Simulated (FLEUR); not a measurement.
## A series of single points on Sn3Se

System: Sn3Se (Fm-3m, 4 atoms in the cell).
Method: Kohn-Sham DFT of a periodic cell, LDA, all-electron, no spin polarisation (FLEUR MaX-R8.1 (later development tree)).

The 5 runs differ only in the geometry, by an even scaling of the cell at fixed fractional positions. The structure derives from a Materials Project entry.

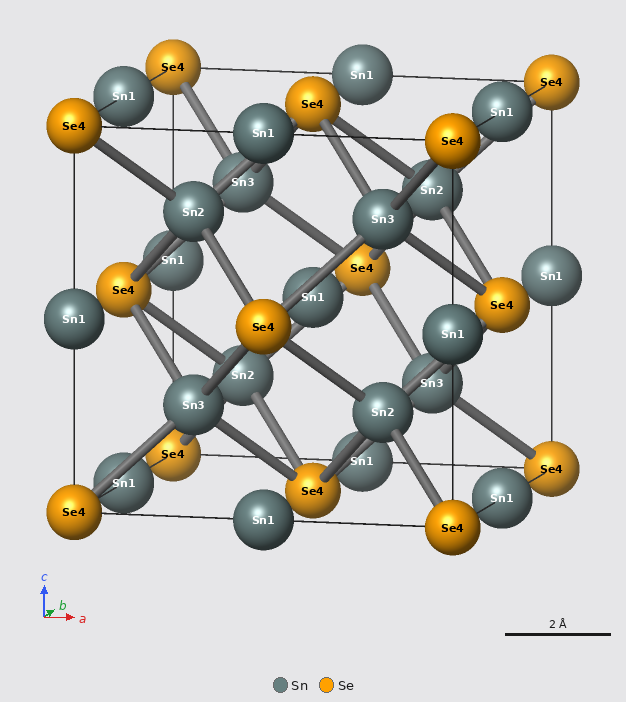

Figure 1. The structure of run 3 (ball-and-stick view of the cell 4 times as large as that of the calculation, set on its symmetry axes, seen slightly off an axis; atoms are numbered from 1 in the order of the input). An atom can appear more than once, as a periodic image.

## Input of run 3
```
<?xml version="1.0" encoding="UTF-8" standalone="no"?>
<fleurInput fleurInputVersion="0.39">
   <comment>
      Sn3Se                                                                                               
   </comment>
   <calculationSetup>
      <cutoffs Kmax="4.1" Gmax="12.7" GmaxXC="12.7" numbands="0"/>
      <scfLoop itmax="60" minDistance="0.00001" maxIterBroyd="15" imix="Anderson" alpha="0.05" precondParam="0.0" spinf="2.0" sdNocoIR="T"/>
      <coreElectrons ctail="T" frcor="F" kcrel="0" coretail_lmax="0"/>
      <xcFunctional name="vwn" relativisticCorrections="F"/>
      <magnetism jspins="1"/>
      <soc l_soc="F" theta="0.0" phi="0.0" spav="F"/>
      <expertModes spex="0" secvar="F"/>
      <geometryOptimization l_f="F" forcealpha="1.0" forcemix="BFGS" epsdisp="0.00001" epsforce="0.00001"/>
      <ldaU l_linMix="F" mixParam="0.05" spinf="1.0"/>
   </calculationSetup>
   <cell>
      <bzIntegration valenceElectrons="82.0" mode="hist" fermiSmearingEnergy="0.00183747">
         <kPointListSelection listName="default-1"/>
         <!-- k-points included here -->
         <xi:include xmlns:xi="http://www.w3.org/2001/XInclude" href="kpts.xml"> </xi:include>
      </bzIntegration>
      <!-- symmetry operations included here -->
      <xi:include xmlns:xi="http://www.w3.org/2001/XInclude" href="sym.xml"> </xi:include>
      <bulkLattice scale="1.0">
         <bravaisMatrix>
            <row-1>    0.0000000000000000     7.0546084053369942     7.0546084053369942</row-1>
            <row-2>    7.0546084053369942     0.0000000000000000     7.0546084053369942</row-2>
            <row-3>    7.0546084053369942     7.0546084053369942     0.0000000000000000</row-3>
         </bravaisMatrix>
      </bulkLattice>
   </cell>
   <atomSpecies>
      <species name="Tin (Sn)" element="Sn" atomicNumber="50">
         <mtSphere radius="2.66" gridPoints="879" logIncrement="0.015"/>
         <atomicCutoffs lmax="10" lnonsphr="10"/>
         <electronConfig flipSpins="F">
            <coreConfig>(1s1/2) (2s1/2) (2p1/2) (2p3/2) (3s1/2) (3p1/2) (3p3/2) (3d3/2) (3d5/2)</coreConfig>
            <valenceConfig>(4s1/2) (4p1/2) (4p3/2) (5s1/2) (4d3/2) (4d5/2) (5p1/2) (5p3/2)</valenceConfig>
            <stateOccupation state="(5p1/2)" spinUp="0.333333" spinDown="0.333333"/>
            <stateOccupation state="(5p3/2)" spinUp="0.666667" spinDown="0.666667"/>
         </electronConfig>
         <energyParameters s="5" p="5" d="4" f="4"/>
         <lo type="SCLO" l="0" n="4" eDeriv="0"/>
         <lo type="SCLO" l="1" n="4" eDeriv="0"/>
         <lo type="SCLO" l="1" n="4" eDeriv="1"/>
         <lo type="SCLO" l="2" n="4" eDeriv="2"/>
         <lo type="SCLO" l="3" n="4" eDeriv="2"/>
      </species>
      <species name="Selenium (Se)" element="Se" atomicNumber="34">
         <mtSphere radius="2.66" gridPoints="879" logIncrement="0.014"/>
         <atomicCutoffs lmax="10" lnonsphr="10"/>
         <electronConfig flipSpins="F">
            <coreConfig>(1s1/2) (2s1/2) (2p1/2) (2p3/2) (3s1/2) (3p1/2) (3p3/2)</coreConfig>
            <valenceConfig>(3d3/2) (3d5/2) (4s1/2) (4p1/2) (4p3/2)</valenceConfig>
            <stateOccupation state="(4p1/2)" spinUp="0.666667" spinDown="0.666667"/>
            <stateOccupation state="(4p3/2)" spinUp="1.333333" spinDown="1.333333"/>
         </electronConfig>
         <energyParameters s="4" p="4" d="4" f="4"/>
         <lo type="SCLO" l="2" n="3" eDeriv="0"/>
         <lo type="SCLO" l="0" n="4" eDeriv="2"/>
         <lo type="SCLO" l="1" n="4" eDeriv="2"/>
         <lo type="SCLO" l="3" n="4" eDeriv="2"/>
      </species>
   </atomSpecies>
   <atomGroups>
      <atomGroup species="Tin (Sn)">
         <relPos label="                   1">1.000/2.000 1.000/2.000 1.000/2.000</relPos>
         <force calculate="T" relaxXYZ="TTT"/>
      </atomGroup>
      <atomGroup species="Tin (Sn)">
         <relPos label="                   2">-1.000/4.000 -1.000/4.000 -1.000/4.000</relPos>
         <relPos label="                   3">1.000/4.000 1.000/4.000 1.000/4.000</relPos>
         <force calculate="T" relaxXYZ="TTT"/>
      </atomGroup>
      <atomGroup species="Selenium (Se)">
         <relPos label="                   4">.0000000000 .0000000000 .0000000000</relPos>
         <force calculate="T" relaxXYZ="TTT"/>
      </atomGroup>
   </atomGroups>
   <output dos="F" band="F" slice="F">
      <checks vchk="F" cdinf="F"/>
      <bandDOS minEnergy="-.5*Htr" maxEnergy="0.5*Htr" sigma="0.015" storeEVData="T"/>
      <vacuumDOS vacdos="F" integ="F" star="F" nstars="0" locx1="0.0" locy1="0.0" locx2="0.0" locy2="0.0" nstm="0" tworkf="0.0"/>
      <unfoldingBand unfoldBand="F" supercellX="1" supercellY="1" supercellZ="1"/>
      <plotting iplot="0" polar="F">
         <plot TwoD="T" vec1="  1.0  0.0  0.0" vec2="  0.0  1.0  0.0" vec3="  0.0  0.0  1.0" zero="  0.0  0.0  0.0" file="plot"/>
      </plotting>
      <chargeDensitySlicing numkpt="0" minEigenval="0.0" maxEigenval="0.0" nnne="0" pallst="F"/>
      <specialOutput eonly="F"/>
      <moessbauerParams electricFieldGradient="T" isomerShift="T" coreHyperfine="T" valenceHyperfine="T"/>
      <magneticCircularDichroism mcd="F" energyLo="-10.0" energyUp="0.0"/>
   </output>
  <!-- We include the file relax.xml here to enable relaxations (see documentation) -->
  <xi:include xmlns:xi="http://www.w3.org/2001/XInclude" href="relax.xml"> <xi:fallback/> </xi:include>
</fleurInput>
```

Lattice vectors (Å) and fractional positions of run 3:
```
   0.000000    3.733138    3.733138
   3.733138    0.000000    3.733138
   3.733138    3.733138    0.000000
Sn  0.500000  0.500000  0.500000
Sn  0.750000  0.750000  0.750000
Sn  0.250000  0.250000  0.250000
Se  0.000000  0.000000  0.000000
```

Run 4 has the same physical settings and fractional positions; its lattice vectors (Å) are:
```
   0.000000    3.782264    3.782264
   3.782264    0.000000    3.782264
   3.782264    3.782264    0.000000
```

## Results, with one run withheld

```csv
run,volume per atom (Å³),"free energy per atom, from the lowest run given (meV)"
1,24.452,0.00
2,24.973,6.88
3,26.013,30.33
4,27.054,?
5,27.574,84.38
```

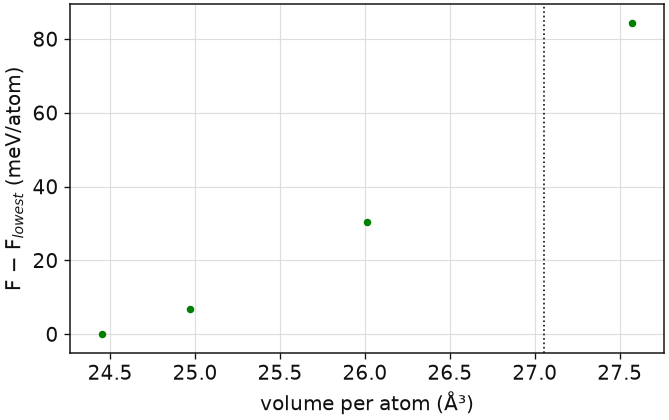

Figure 2. Free energy per atom of the runs given; the dotted line marks run 4.

Estimate the energy of run 4 from the others.

A quadratic polynomial in V^(−2/3) (the Birch–Murnaghan form), fitted to the 4 runs given, misses them by at most 0.06 meV per atom. With x = V^(−2/3) − 0.11480 Å⁻², it reads F = 22.281 − 8341.5 x + 6.7211e+05 x² (meV per atom). At run 4 it gives 64.18 meV per atom, and the run itself gives 64.24. The fit has no minimum inside this range.

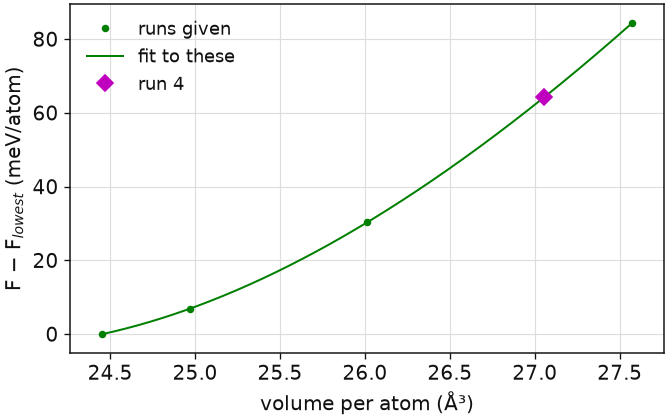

Figure 3. The fit and the withheld run.

## Output (run 4)
```
Welcome to FLEUR        (www.flapw.de)
      MaX-Release 8.1          (www.max-centre.eu)

 ========== k-point set info ==========
 Selected k-point list: default-1
 k-point list type: mesh
 6 x 6 x 6
 Number of k points: 16

 ------------Calculation Setup---------------------------
 Number of MPI-tasks      :            1
 Number of PE/node        :            1
 Number of OMP-threads    :            1
 Most efficient MPI parallelization for:
           1           2           4           8          16
 Additional eigenvalue parallelization possible
 Number of basis functions:         1009
 Approximate size of matrices (H+S) per k-point:         0.015 GB
 --------------------------------------------------------

 Iteration:     1   Distance:       4.93297399 me/bohr^3

 Iteration:     2   Distance:       4.36029389 me/bohr^3

 Iteration:     3   Distance:       2.58250888 me/bohr^3

 Iteration:     4   Distance:       1.82125931 me/bohr^3

 Iteration:     5   Distance:       0.73402232 me/bohr^3

 Iteration:     6   Distance:       0.16578852 me/bohr^3

 Iteration:     7   Distance:       0.13917175 me/bohr^3

 Iteration:     8   Distance:       0.04779802 me/bohr^3

 Iteration:     9   Distance:       0.01619385 me/bohr^3

 Iteration:    10   Distance:       0.00809259 me/bohr^3

 Iteration:    11   Distance:       0.00153729 me/bohr^3

 Iteration:    12   Distance:       0.00064756 me/bohr^3

 Iteration:    13   Distance:       0.00021442 me/bohr^3

 Iteration:    14   Distance:       0.00018149 me/bohr^3

 Iteration:    15   Distance:       0.00006023 me/bohr^3

 Iteration:    16   Distance:       0.00004686 me/bohr^3

 Iteration:    17   Distance:       0.00001373 me/bohr^3

 Iteration:    18   Distance:       0.00000246 me/bohr^3

 ********************************************************************
 Run finished successfully
 Stop message:
   all done
 ********************************************************************
```

Wall-clock times with 4 atoms in the input: LDA equation of state (4 runs), 1.8 to 2.3 min each; LDA band structure, 2.3 min. They ran on one thread of Arm Neoverse V2. Launch command of the longest: `inpgen -f crystal.txt -profile fastHighL; fleur_MPI; fleur_MPI (bands)`. Each time covers all that its run computed. The hosts were shared, so the times are rough.
